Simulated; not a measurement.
## In2SeS (model structure): what the settings do to the optical spectrum

Settings are changed, step by step, from a base run on In2SeS (model structure). The cell was made here by substitution or stacking, whether or not such a phase is known.

Program: an electronic-structure code. Level of theory: DFT, PBE, plane-wave PAW, default files, scalar-relativistic, independent-particle optical response without local fields. Results are calculated unless marked as measured.

### Step 1. The structure

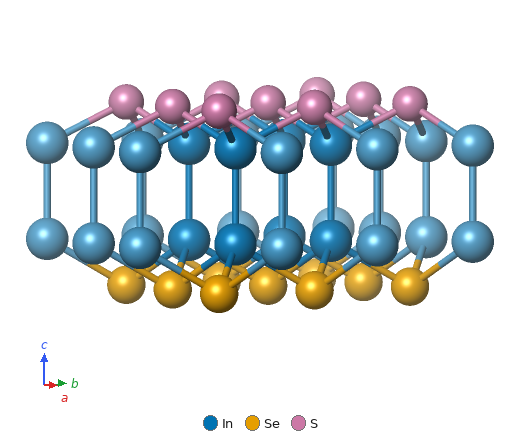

Start, viewed from the side, with the c axis up; indium blue, selenium orange, sulfur pink. 2×2×1 cells are drawn. Some periodic images of atoms are drawn too.

The cell holds 4 atoms: 2 In, 1 Se and 1 S. Its edges and angles: a = 4.013 Å, b = 4.013 Å, c = 33.950 Å, α = 90.0°, β = 90.0°, γ = 120.0°. All Ga replaced by In in a single layer of Ga2SeS. Vacuum lies along c. The height across the vacuum is the one that the program set for its solve, not the one typed.

### Step 2. Relaxation

The structure was built or cut out here, so it is relaxed before any spectrum is computed.

This step: DFT, PBE, plane-wave PAW, default files, scalar-relativistic, relaxation.

Input file input.yaml:

```yaml
crystal:
  lattice:
    - [4.01329065, 0.0, 0.0]
    - [-2.00664532, 3.47561166, 0.0]
    - [0.0, 0.0, 20.71316188]
  atoms:
    - { symbol: In, position: [0.66666667, 0.33333333, 0.56885741] }
    - { symbol: In, position: [0.66666667, 0.33333333, 0.44030186] }
    - { symbol: Se, position: [0.0, 0.0, 0.37749481] }
    - { symbol: S, position: [0.0, 0.0, 0.62250519] }
  periodic: [true, true, false]
kpoints:
  mp_grid: { grid: [8, 8, 1] }
scf:
  occupations: { method: fermi_dirac, width: 0.05 }
hamiltonian:
  xc: pbe
  pseudopotentials: { kind: paw }
output:
  forces: true
  stress: true
relax:
  f_tol: 0.02
  max_steps: 50
  cell: {}
```

On the command line:

```bash
dft run input.yaml --threads 4 --pin off --max-ram 8192MiB --backend cpu --events-out ev --progress --plain --runs-dir out
```

Numbers of over 12 decimals in the logs are rounded to 6 here.

Output:

```text
[...]
cell:  # Å, volume = 471.0158 Å³
    - [4.002518, -2.8790026235118066e-9, 0]
    - [-2.001259, 3.466282, 0]
    - [0, 0, 33.949879]
  atoms:
    - { symbol: In, position: [0.666667, 0.333333, 0.349476] }
    - { symbol: In, position: [0.666667, 0.333333, 0.266224] }
    - { symbol: Se, position: [4.625929262378314e-17, 3.8850253387165716e-17, 0.227370] }
    - { symbol: S, position: [4.6259292623783126e-17, 3.516591025884531e-17, 0.382738] }
[key lines of the parts left out:]
SCF converged after 7 iterations
Free energy (F): -17568.918049 eV
Fermi energy:    -5.320771 eV
P = ½ c Tr σ = 0.0064 N/m
```

Wall time 14 s (4 threads of Intel Xeon 6975P-C (Granite Rapids), shared host); peak memory 0.82 GiB.

With the open boundary the program solves in a cell lengthened to 33.9 Å along the normal; volumes below are of that cell.

Step by step:

```csv
step,energy less that of the first step (eV),largest force component (eV/Å),volume (Å³)
1,0.0000,0.9100,473.55
2,-0.0151,0.5830,471.89
3,-0.0722,0.2023,471.89
4,-0.0767,0.1080,471.17
5,-0.0771,0.0722,471.11
6,-0.0775,0.0051,471.02
7*,-0.0773,0.0051,471.02
```

Relaxation steps marked * repeat the geometry before them on a plane-wave basis chosen anew for their cell, so energy and pressure can jump there.

The run keeps the 6 symmetry operations that it works with, so distortions that break them were not tested.

```csv
cell as run,before,after,change
a (Å),4.013,4.003,-0.3 %
b (Å),4.013,4.003,-0.3 %
```

The atoms that moved most (Å, along periodic axes as changes of fractional coordinates times the final cell, across vacuum about the mean position):

```csv
atom,dx,dy,dz,length
Se3,0.000,0.000,-0.100,0.100
S4,0.000,0.000,0.100,0.100
In1,0.000,0.000,0.082,0.082
In2,0.000,0.000,-0.082,0.082
```

The relaxed structure:

```xyz
4
Lattice="4.0025 0.0000 0.0000 -2.0013 3.4663 0.0000 0.0000 0.0000 33.9499" Properties=species:S:1:pos:R:3
In    2.0013    1.1554   11.8647
In    2.0013    1.1554    9.0383
Se    0.0000    0.0000    7.7192
S     0.0000    0.0000   12.9939
```

The relaxation ends with a largest force component of 0.0051 eV/Å.

### Step 3. Spectrum

The spectrum is a sum over vertical transitions between filled and empty bands at the fixed density, so many empty bands are needed.

This step: DFT, PBE, plane-wave PAW, default files, scalar-relativistic, independent-particle optical response without local fields.

Input file input.yaml:

```yaml
crystal:
  lattice:
    - [4.0025180062, -2.9e-09, 0.0]
    - [-2.0012590006, 3.4662822739, 0.0]
    - [0.0, 0.0, 33.9498793264]
  atoms:
    - { symbol: In, position: [0.6666666667, 0.3333333333, 0.3494758456] }
    - { symbol: In, position: [0.6666666667, 0.3333333333, 0.2662244151] }
    - { symbol: Se, position: [0.0, 0.0, 0.2273701266] }
    - { symbol: S, position: [0.0, 0.0, 0.3827378343] }
  periodic: [true, true, false]
kpoints:
  mp_grid: { grid: [8, 8, 1] }
scf:
  occupations: { method: fixed }
hamiltonian:
  xc: pbe
  pseudopotentials: { kind: paw }
output:
  optics:
    e_range: [0, 20]
    de: 0.05
    sigma: 0.1
    nscf_kmesh: { grid: [15, 15, 1] }
    bands: { spectra_wanted_up_to: 20 }
```

Output:

```text
[...]
Crystal: 4 atoms, lattice volume = 471.016 Å³
Basis set: ecut = 420 eV, 9293 PW (Γ)
Bands: 29, of which v1, the nominal top of the filled ones, is band 24 counted from 1 (23 counted from 0)
[...]
k-points: 10 of 64 (time reversal used)
[...]
SCF 1 converged in 13 iterations: F = -17568.918061 eV  dr2 = 1.89e-12
[...]
SCF converged after 13 iterations
Free energy (F): -17568.918061 eV
[...]
Fermi energy:    -6.142071 eV
[...]
(head of the table of spectra)
# eps_inf(xx yy zz) = 2.726613 2.726613 2.788970
# eps_inf_bands = all
# eps_inf_summed_bands(xx yy zz) = 2.708307 2.708307 2.770516
# eps_inf_completed(xx yy zz) = 2.726613 2.726613 2.788970
# k_sum = mesh_cells
# eps2_relative_error = 0.0010
# eps_inf_relative_error = 0.0041
# f_sum_n_eff(xx yy zz) = 27.057697 27.057697 26.874808 of n_electrons = 48.000000
# f_sum_n_eff_momentum_only(xx yy zz) = 21.808771 21.808771 21.727471
# n_bands = 154
# n_bands_set_by = photon_energy
# valid_up_to_ev = 27.694676
# evaluated_top_ev = 77.350000
# all_electron_strengths = true
# band_completion = completed
# lanczos_steps = 5
# wanted_up_to_ev = 20.000000
# change_inside_cells = 0.0002 (estimated)
```

The job ended after 84 s (4 threads; peak memory 2.3 GiB).

This step gave:

* static polarisability along x: 4.665 Å
* onset (0.5 % absorbance, or the direct gap if higher): 1.784 eV
* strongest absorbance peak: 4.235 eV
* peak absorbance: 24.33 %
* least direct gap on the mesh: 1.590 eV
* bands summed: 154
* spectra valid up to: 27.69 eV
* program's estimate of the k-sum error in Im epsilon: 0.1 %
* electrons in the f-sum: 27.06

The absorbance of the free sheet, E ∥ x or y has structure finer than the step of the table below, so its rows give means over 1 eV, whole bins alone (the curve runs from 0 to 20 eV). Peaks (eV: height): 4.2: 24.3, 6.0: 19.2.

The absorbance of the free sheet, E ∥ x or y by photon energy; means over each step:

```csv
photon energy (eV),"absorbance of the free sheet, E ∥ x or y (%)"
1,0
2,0.841
3,6.41
4,19.0
5,16.3
6,15.7
7,13.4
8,8.77
9,7.06
10,6.51
11,4.39
12,2.98
13,2.76
14,3.14
15,2.52
16,2.49
17,2.35
18,2.53
19,3.47
```

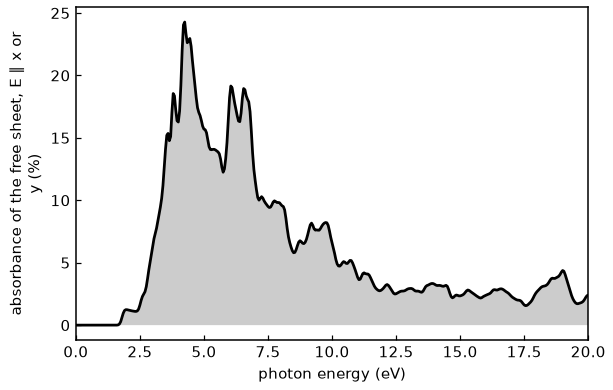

Absorbance of the free sheet, E ∥ x or y, plotted against photon energy.

### Step 4. Uniaxial strain, x -2.0 %

Deforming the cell changes overlaps and with them gaps and oscillator strengths.

Changes to input.yaml since step 3:

```diff
@@ -2,4 +2,4 @@
   lattice:
-    - [4.0025180062, -2.9e-09, 0.0]
-    - [-2.0012590006, 3.4662822739, 0.0]
+    - [3.9224676461, -2.9e-09, 0.0]
+    - [-1.9612338206, 3.4662822739, 0.0]
     - [0.0, 0.0, 33.9498793264]
@@ -23,3 +23,3 @@
     sigma: 0.1
-    nscf_kmesh: { grid: [15, 15, 1] }
+    nscf_kmesh: { grid: [14, 14, 1] }
     bands: { spectra_wanted_up_to: 20 }
```

Output:

```text
[...]
Crystal: 4 atoms, lattice volume = 461.595 Å³
Basis set: ecut = 420 eV, 9141 PW (Γ)
Bands: 29, of which v1, the nominal top of the filled ones, is band 24 counted from 1 (23 counted from 0)
[...]
k-points: 21 of 64 (time reversal used)
[...]
SCF 1 converged in 13 iterations: F = -17568.903548 eV  dr2 = 8.66e-13
[...]
SCF converged after 13 iterations
Free energy (F): -17568.903548 eV
[...]
Fermi energy:    -6.137101 eV
[...]
(head of the table of spectra)
# eps_inf(xx yy zz) = 2.706970 2.727485 2.763097
# eps_inf_bands = all
# eps_inf_summed_bands(xx yy zz) = 2.688351 2.708873 2.744300
# eps_inf_completed(xx yy zz) = 2.706970 2.727485 2.763097
# k_sum = mesh_cells
# eps2_relative_error = 0.0011
# eps_inf_relative_error = 0.0041
# f_sum_n_eff(xx yy zz) = 27.102613 27.098636 26.899479 of n_electrons = 48.000000
# f_sum_n_eff_momentum_only(xx yy zz) = 21.803104 21.807880 21.724019
# n_bands = 152
# n_bands_set_by = photon_energy
# valid_up_to_ev = 27.910913
# evaluated_top_ev = 77.500000
# all_electron_strengths = true
# band_completion = completed
# lanczos_steps = 5
# wanted_up_to_ev = 20.000000
# change_inside_cells = 0.0003 (estimated)
```

Elapsed: 2.7 min, on 4 threads; peak memory 3.1 GiB; 10 min of CPU time.

Numbers from this step:

| Item | Value |
| --- | --- |
| static polarisability along x | 4.612 Å |
| onset (0.5 % absorbance, or the direct gap if higher) | 1.801 eV |
| strongest absorbance peak | 4.290 eV |
| peak absorbance | 22.90 % |
| least direct gap on the mesh | 1.707 eV |
| bands summed | 152 |
| spectra valid up to | 27.91 eV |
| program's estimate of the k-sum error in Im epsilon | 0.11 % |
| electrons in the f-sum | 27.10 |

The atoms keep their fractional positions in the strained cell; they aren't relaxed.

The static polarisability goes from 4.66 to 4.61 Å, the least direct gap goes from 1.59 to 1.71 eV, the onset goes from 1.78 to 1.80 eV and the strongest peak goes from 4.23 to 4.29 eV, at 1.9 times the base run's time.

### Step 5. Settings drawn wide

A run with unusual but legal settings.

Changes to input.yaml since step 4:

```diff
@@ -2,4 +2,4 @@
   lattice:
-    - [3.9224676461, -2.9e-09, 0.0]
-    - [-1.9612338206, 3.4662822739, 0.0]
+    - [4.0025180062, -2.9e-09, 0.0]
+    - [-2.0012590006, 3.4662822739, 0.0]
     - [0.0, 0.0, 33.9498793264]
@@ -15,2 +15,3 @@
   occupations: { method: fixed }
+  initial_density: { chi_scale: 0.0 }
 hamiltonian:
@@ -23,3 +24,3 @@
     sigma: 0.1
-    nscf_kmesh: { grid: [14, 14, 1] }
+    nscf_kmesh: { grid: [15, 15, 1] }
     bands: { spectra_wanted_up_to: 20 }
```

Output:

```text
[...]
Crystal: 4 atoms, lattice volume = 471.016 Å³
Basis set: ecut = 420 eV, 9293 PW (Γ)
Bands: 29, of which v1, the nominal top of the filled ones, is band 24 counted from 1 (23 counted from 0)
[...]
k-points: 10 of 64 (time reversal used)
[...]
SCF 1 converged in 16 iterations: F = -17568.918061 eV  dr2 = 4.41e-12
[...]
SCF converged after 16 iterations
Free energy (F): -17568.918061 eV
[...]
Fermi energy:    -6.142070 eV
[...]
(head of the table of spectra)
# eps_inf(xx yy zz) = 2.726613 2.726613 2.788970
# eps_inf_bands = all
# eps_inf_summed_bands(xx yy zz) = 2.708307 2.708307 2.770516
# eps_inf_completed(xx yy zz) = 2.726613 2.726613 2.788970
# k_sum = mesh_cells
# eps2_relative_error = 0.0010
# eps_inf_relative_error = 0.0041
# f_sum_n_eff(xx yy zz) = 27.057698 27.057698 26.874808 of n_electrons = 48.000000
# f_sum_n_eff_momentum_only(xx yy zz) = 21.808771 21.808771 21.727471
# n_bands = 154
# n_bands_set_by = photon_energy
# valid_up_to_ev = 27.694676
# evaluated_top_ev = 77.350000
# all_electron_strengths = true
# band_completion = completed
# lanczos_steps = 5
# wanted_up_to_ev = 20.000000
# change_inside_cells = 0.0002 (estimated)
```

The job ended after 79 s (4 threads; peak memory 2.3 GiB).

Numbers from this step:

| Property | Result |
| --- | --- |
| static polarisability along x | 4.665 Å |
| onset (0.5 % absorbance, or the direct gap if higher) | 1.784 eV |
| strongest absorbance peak | 4.235 eV |
| peak absorbance | 24.33 % |
| least direct gap on the mesh | 1.590 eV |
| bands summed | 154 |
| spectra valid up to | 27.69 eV |
| program's estimate of the k-sum error in Im epsilon | 0.1 % |
| electrons in the f-sum | 27.06 |

The absorbance of the free sheet has structure finer than the step of the table below, so its rows give means over 1 eV, whole bins alone (the curve runs from 0 to 20 eV). Peaks (eV: height): base run 4.2: 24.3, 6.0: 19.2; settings drawn wide 4.2: 24.3, 6.0: 19.2.

The runs together. Table of absorbance of the free sheet by photon energy; means over each step:

```csv
photon energy (eV),base run (%),settings drawn wide (%)
1,0,0
2,0.841,0.841
3,6.41,6.41
4,19.0,19.0
5,16.3,16.3
6,15.7,15.7
7,13.4,13.4
8,8.77,8.77
9,7.06,7.06
10,6.51,6.51
11,4.39,4.39
12,2.98,2.98
13,2.76,2.76
14,3.14,3.14
15,2.52,2.52
16,2.49,2.49
17,2.35,2.35
18,2.53,2.53
19,3.47,3.47
```

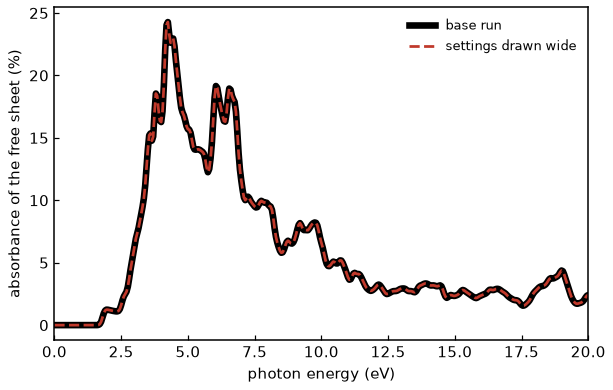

Absorbance of the free sheet, plotted against photon energy.

The static polarisability stays at 4.66 Å, the least direct gap stays at 1.59 eV, the onset stays at 1.78 eV and the strongest peak stays at 4.23 eV, at about the same cost.

### Step 6. Cost and result

Times are for 4 threads of Intel Xeon 6975P-C (Granite Rapids), shared host. The series side by side:

```csv
no.,run,least direct gap on the mesh (eV),static polarisability along x (Å),strongest absorbance peak (eV),"onset (0.5 % absorbance, or the direct gap if higher) (eV)",time,memory (GiB)
1,spectrum,1.590,4.665,4.235,1.784,84 s,2.3
2,"uniaxial strain, x -2.0 %",1.707,4.612,4.290,1.801,2.7 min,3.1
3,settings drawn wide,1.590,4.665,4.235,1.784,79 s,2.3
```

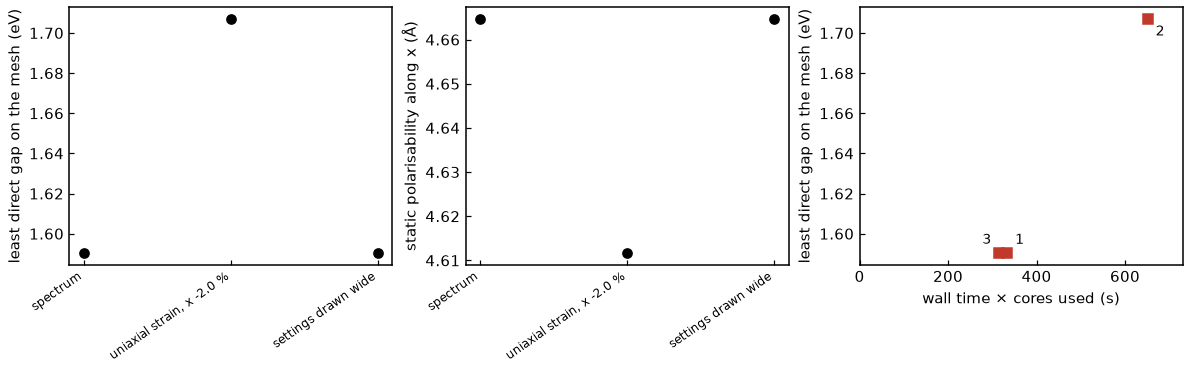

The series as plots; the last panel sets the first result against cost, with the runs numbered as in the table.

### Step 7. Summary of results

```yaml
static_polarisability_along_x: 4.66 Å
onset_0p5_absorbance_or_the_direct_gap_if_higher: 1.78 eV
strongest_absorbance_peak: 4.23 eV
peak_absorbance: 24.3 %
```

The static polarisability moves most in “uniaxial strain, x -2.0 %” (-1 %). It changes by under 1 % in “settings drawn wide”. In the base run the highest peak of the absorbance is 24.3 % of normally incident light, at 4.23 eV (E ∥ x, up to 20 eV). Across the runs of step 6 the least direct gap on the mesh runs from 1.59 eV (spectrum) to 1.71 eV (uniaxial strain, x -2.0 %), while the wall time spans a factor of 2.1. Excitons and phonon-assisted transitions are missing, and so are local fields; PBE gaps are as a rule too small, which pulls the onset down and the polarisability up. In the base run ε includes the program's bounded estimate of what the bands above those summed add. Spin-orbit coupling is left out although heavy atoms are present. In the base run the cell is 33.9 Å high, and the in-plane polarisability is (ε − 1) times that height over 4π; a run in another cell uses its own height.

[Logs are printed without paths, hosts, clocks, repeated set-up lines and the standing remarks that a program may print on its own settings, such as how far it seeks lower states.]

[Hosts, paths, dates, database ids (printed as entryN), source tags and the programs' standing remarks are cut or masked in the printed files.]
